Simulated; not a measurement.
**Geometry relaxation, with input and output: C2H3Si (charge +1)**

System: C2H3Si, charge +1.
Method: RKS PBE0-D4/def2-TZVP.

Figures and captions count atoms from 1; the log counts them from 0 in places.

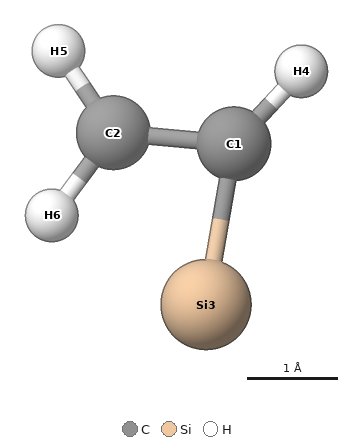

*The structure as given in the input (ball-and-stick view, seen on its broad side; atoms are numbered from 1 in the order of the input).*

**Input file**
```yaml
crystal:
  periodic: [false, false, false]
  atoms:
    - {symbol: C, position_ang: [-0.566771, -0.432230, -0.308644]}
    - {symbol: C, position_ang: [0.368840, 0.103698, -1.130826]}
    - {symbol: Si, position_ang: [0.399397, 0.287149, 1.057554]}
    - {symbol: H, position_ang: [-1.450371, -1.018724, -0.598636]}
    - {symbol: H, position_ang: [0.443452, 0.067542, -2.236859]}
    - {symbol: H, position_ang: [1.252104, 0.700989, -0.709397]}
basis:
  gaussian: {orbitals: def2-TZVP}
total_charge: 1
hamiltonian: {xc: pbe0, dispersion: d4}
relax: {f_tol: 0.005, max_steps: 200}
```

Run as:
```bash
dft run in.yaml --threads 2 --pin off --events-out ev --progress --plain --max-ram 4352MiB
```

**Output**
```
Functional definition: PBE0
  name "PBE0"
  cite "Adamo & Barone, J. Chem. Phys. 110, 6158 (1999) doi:10.1063/1.478522"
  cite "Perdew, Burke & Ernzerhof, Phys. Rev. Lett. 77, 3865 (1996) doi:10.1103/PhysRevLett.77.3865"
  parent pbe
  parameter a = 0.25
  parameter kappa = 0.804
  parameter beta = 0.06672455060314922
  exchange = (1 - a)*pbe_x(kappa = kappa, mu = beta*pi^2/3) + a*exact_x
  correlation = pbe_c(beta = beta)
760 factors; their error is unknown
mean field evaluation 1: about -9971.0942 eV, gradient 7.4e1 eV
mean field evaluation 2: about -9914.3703 eV, gradient 1.4e2 eV
mean field evaluation 4: about -9985.0593 eV, gradient 1.0e1 eV
mean field evaluation 8: about -9985.3428 eV, gradient 1.0e-1 eV
mean field evaluation 16: about -9985.3697 eV, gradient 6.3e-5 eV
mean field -9985.36966262 eV, -366.9555667747 hartree, gradient 9.8e-6 eV, S^2 0.000000; 0 other end points of the search recorded, 0 dependent functions left out
the calculation of the forces begins
reference -9985.36968812 eV, -366.9555677119 hartree; 14, 14 occupied and 103, 103 virtual orbitals, 760 factors
relax step   1: F+E_penalty+E_count = -9985.44083548 eV  Δ(F+E_penalty+E_count) = +0.000e0 eV  max|allowed force component| = 6.295e-1 eV/Å  Δτ_max = 0.0000 Å  (28 SCF iters, accepted)
these checks for a lower state are left out or cut short: starts, cluster_reference, orbital_swaps, neighbouring_geometries, increment
760 factors; their error is unknown
mean field -9985.39999539 eV, -366.9566814833 hartree, gradient 9.5e-6 eV, S^2 0.000000; 0 other end points of the search recorded, 0 dependent functions left out
the calculation of the forces begins
reference -9985.40002080 eV, -366.9566824171 hartree; 14, 14 occupied and 103, 103 virtual orbitals, 760 factors
relax step   2: F+E_penalty+E_count = -9985.47112658 eV  Δ(F+E_penalty+E_count) = -3.029e-2 eV  max|allowed force component| = 2.986e-1 eV/Å  Δτ_max = 0.0224 Å  (32 SCF iters, accepted)
these checks for a lower state are left out or cut short: starts, cluster_reference, orbital_swaps, neighbouring_geometries, increment
760 factors; their error is unknown
mean field evaluation 32: about -9985.4043 eV, gradient 9.3e-6 eV
mean field -9985.40432834 eV, -366.9568407164 hartree, gradient 9.3e-6 eV, S^2 0.000000; 0 other end points of the search recorded, 0 dependent functions left out
the calculation of the forces begins
reference -9985.40435370 eV, -366.9568416483 hartree; 14, 14 occupied and 103, 103 virtual orbitals, 760 factors
relax step   3: F+E_penalty+E_count = -9985.47541502 eV  Δ(F+E_penalty+E_count) = -4.288e-3 eV  max|allowed force component| = 4.098e-2 eV/Å  Δτ_max = 0.0121 Å  (32 SCF iters, accepted)
these checks for a lower state are left out or cut short: starts, cluster_reference, orbital_swaps, neighbouring_geometries, increment
760 factors; their error is unknown
mean field -9985.40445383 eV, -366.9568453280 hartree, gradient 9.2e-6 eV, S^2 0.000000; 0 other end points of the search recorded, 0 dependent functions left out
the calculation of the forces begins
reference -9985.40447918 eV, -366.9568462598 hartree; 14, 14 occupied and 103, 103 virtual orbitals, 760 factors
relax step   4: F+E_penalty+E_count = -9985.47552207 eV  Δ(F+E_penalty+E_count) = -1.071e-4 eV  max|allowed force component| = 3.265e-2 eV/Å  Δτ_max = 0.0036 Å  (31 SCF iters, accepted)
these checks for a lower state are left out or cut short: starts, cluster_reference, orbital_swaps, neighbouring_geometries, increment
760 factors; their error is unknown
mean field -9985.40445095 eV, -366.9568452221 hartree, gradient 9.3e-6 eV, S^2 0.000000; 0 other end points of the search recorded, 0 dependent functions left out
the calculation of the forces begins
reference -9985.40447630 eV, -366.9568461539 hartree; 14, 14 occupied and 103, 103 virtual orbitals, 760 factors
relax step   5: F+E_penalty+E_count = -9985.47552469 eV  Δ(F+E_penalty+E_count) = -2.617e-6 eV  max|allowed force component| = 1.691e-2 eV/Å  Δτ_max = 0.0027 Å  (33 SCF iters, accepted)
these checks for a lower state are left out or cut short: starts, cluster_reference, orbital_swaps, neighbouring_geometries, increment
760 factors; their error is unknown
mean field -9985.40447942 eV, -366.9568462685 hartree, gradient 9.3e-6 eV, S^2 0.000000; 0 other end points of the search recorded, 0 dependent functions left out
the calculation of the forces begins
reference -9985.40450478 eV, -366.9568472003 hartree; 14, 14 occupied and 103, 103 virtual orbitals, 760 factors
relax step   6: F+E_penalty+E_count = -9985.47555485 eV  Δ(F+E_penalty+E_count) = -3.016e-5 eV  max|allowed force component| = 3.498e-3 eV/Å  Δτ_max = 0.0018 Å  (32 SCF iters, accepted)
760 factors; their error is unknown
mean field evaluation 64: about -9985.1118 eV, gradient 1.0e1 eV
```

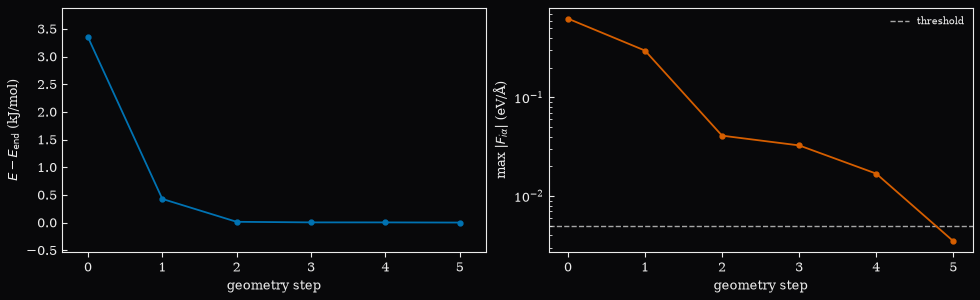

*Progress of the relaxation, step by step (the first geometry is step 0 here and step 1 in the log).*

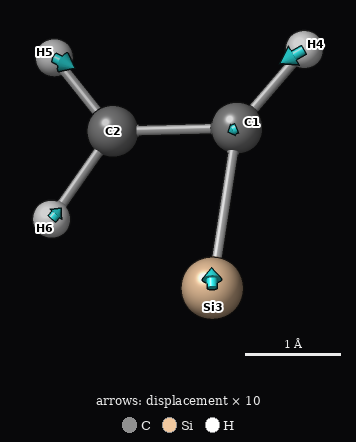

*The starting structure with the displacements as teal arrows, magnified 10 times (ball-and-stick view, seen at a tilt). The two geometries are laid on each other by the best rigid fit.*

H4 moves most after the best rigid fit: 0.031 Å. Largest moves by element: H 0.031 Å, Si 0.025 Å, C 0.011 Å. Distances before and after: C1–Si3 1.821 → 1.792 Å, C2–H5 1.109 → 1.090 Å, C1–H4 1.099 → 1.080 Å, C2–H6 1.147 → 1.129 Å. Over 5 geometry steps the energy falls by 3.35 kJ/mol. Largest force component: 0.63 eV/Å at the start, 0.0035 eV/Å at the end. (Atoms are counted from 1 in the order of the input.)

```
mean field -9985.40447942 eV, -366.9568462685 hartree, gradient 9.3e-6 eV, S^2 0.000000; 1 other end points of the search recorded, 0 dependent functions left out
the calculation of the forces begins
reference -9985.40450478 eV, -366.9568472003 hartree; 14, 14 occupied and 103, 103 virtual orbitals, 760 factors
Total energy: -9985.47558020 eV, -366.9594591740 hartree
Atom 0 at    -0.557239    -0.426551    -0.311102 Å, force    -0.000599    -0.000784    -0.001640 eV/Å
Atom 1 at     0.367127     0.103112    -1.124748 Å, force     0.003498     0.002445     0.000870 eV/Å
Atom 2 at     0.389218     0.279807     1.036147 Å, force     0.000229     0.000137     0.001091 eV/Å
Atom 3 at    -1.423864    -1.002401    -0.601943 Å, force    -0.000174     0.000173     0.000690 eV/Å
Atom 4 at     0.432362     0.063150    -2.211925 Å, force    -0.000382    -0.000435     0.000186 eV/Å
Atom 5 at     1.239047     0.691307    -0.713238 Å, force    -0.002572    -0.001535    -0.001196 eV/Å
Dipole moment:     0.036192     0.021829    -0.017526 e Å
```

**Trajectory as extended XYZ (Å, eV, eV/Å), 6 frames, from step=1 to step=6**
```
6
Properties=species:S:1:pos:R:3:forces:R:3 step=1 energy=-9985.44083
C    -0.5668   -0.4322   -0.3086    0.4468   0.2705  -0.2007
C     0.3688    0.1037   -1.1308   -0.2172  -0.1287   0.1100
Si    0.3994    0.2871    1.0576   -0.3373  -0.2575  -0.5756
H    -1.4504   -1.0187   -0.5986    0.5313   0.3500   0.1571
H     0.4435    0.0675   -2.2369   -0.0601   0.0100   0.6295
H     1.2521    0.7010   -0.7094   -0.3634  -0.2442  -0.1202
6
Properties=species:S:1:pos:R:3:forces:R:3 step=2 energy=-9985.47113
C    -0.5599   -0.4279   -0.3124    0.1619   0.1055   0.0555
C     0.3658    0.1025   -1.1291    0.0009  -0.0001   0.0739
Si    0.3937    0.2835    1.0467   -0.1639  -0.1271  -0.2986
H    -1.4312   -1.0073   -0.6001    0.1356   0.0931   0.0461
H     0.4371    0.0654   -2.2211   -0.0233  -0.0004   0.1727
H     1.2410    0.6923   -0.7109   -0.1111  -0.0710  -0.0496
6
Properties=species:S:1:pos:R:3:forces:R:3 step=3 energy=-9985.47542
C    -0.5564   -0.4270   -0.3122   -0.0295  -0.0111   0.0147
C     0.3670    0.1012   -1.1267    0.0275   0.0410   0.0303
Si    0.3894    0.2790    1.0364    0.0032   0.0016  -0.0153
H    -1.4253   -1.0013   -0.5987    0.0004  -0.0108  -0.0093
H     0.4355    0.0643   -2.2134   -0.0080  -0.0100  -0.0121
H     1.2363    0.6923   -0.7122    0.0064  -0.0106  -0.0084
6
Properties=species:S:1:pos:R:3:forces:R:3 step=4 energy=-9985.47552
C    -0.5577   -0.4272   -0.3115    0.0149   0.0140   0.0296
C     0.3671    0.1026   -1.1239    0.0071   0.0088  -0.0327
Si    0.3899    0.2799    1.0355   -0.0082  -0.0053  -0.0038
H    -1.4244   -1.0022   -0.6020   -0.0099  -0.0100  -0.0049
H     0.4330    0.0633   -2.2112   -0.0021  -0.0026   0.0010
H     1.2388    0.6920   -0.7137   -0.0019  -0.0049   0.0108
6
Properties=species:S:1:pos:R:3:forces:R:3 step=5 energy=-9985.47552
C    -0.5576   -0.4260   -0.3115   -0.0072  -0.0095   0.0021
C     0.3662    0.1041   -1.1251    0.0169  -0.0078   0.0014
Si    0.3891    0.2803    1.0356    0.0027   0.0014   0.0033
H    -1.4236   -1.0036   -0.6009   -0.0023   0.0069  -0.0028
H     0.4331    0.0640   -2.2121   -0.0045   0.0007  -0.0020
H     1.2396    0.6896   -0.7127   -0.0056   0.0083  -0.0020
6
Properties=species:S:1:pos:R:3:forces:R:3 step=6 energy=-9985.47556
C    -0.5572   -0.4266   -0.3111   -0.0006  -0.0008  -0.0016
C     0.3671    0.1031   -1.1247    0.0035   0.0024   0.0009
Si    0.3892    0.2798    1.0361    0.0002   0.0001   0.0011
H    -1.4239   -1.0024   -0.6019   -0.0002   0.0002   0.0007
H     0.4324    0.0631   -2.2119   -0.0004  -0.0004   0.0002
H     1.2390    0.6913   -0.7132   -0.0026  -0.0015  -0.0012
```

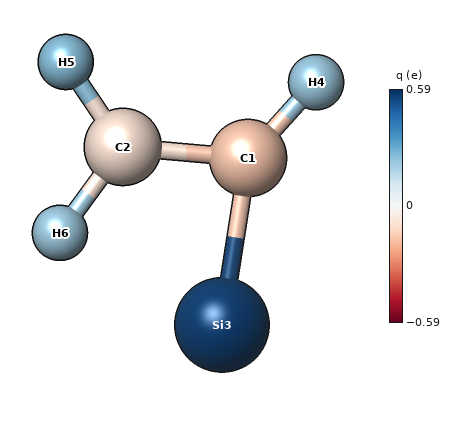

*Mulliken charges, as the colour of each atom (ball-and-stick view, seen on its broad side; atoms are numbered from 1 in the order of the input).*

By element: C −0.16 to −0.08, Si +0.56 and H +0.21 to +0.24 e.

**Results in brief**

```json
{"quantity": "outcome", "value": "converged"}
{"quantity": "total energy", "value": "−9985.4756 eV"}
{"quantity": "mean-field energy", "value": "−9985.4045 eV"}
{"quantity": "dispersion energy", "value": "−0.0711 eV"}
{"quantity": "SCF solution under orbital rotations", "value": "stable"}
{"quantity": "largest force (length of the vector) at the end", "value": "0.004 eV/Å"}
{"quantity": "hardware", "value": "2 threads of Arm Neoverse N1, 23 GiB of memory available, shared host"}
{"quantity": "wall time", "value": "18 s (CPU time 33 s)"}
{"quantity": "peak memory", "value": "0.18 GiB"}
```
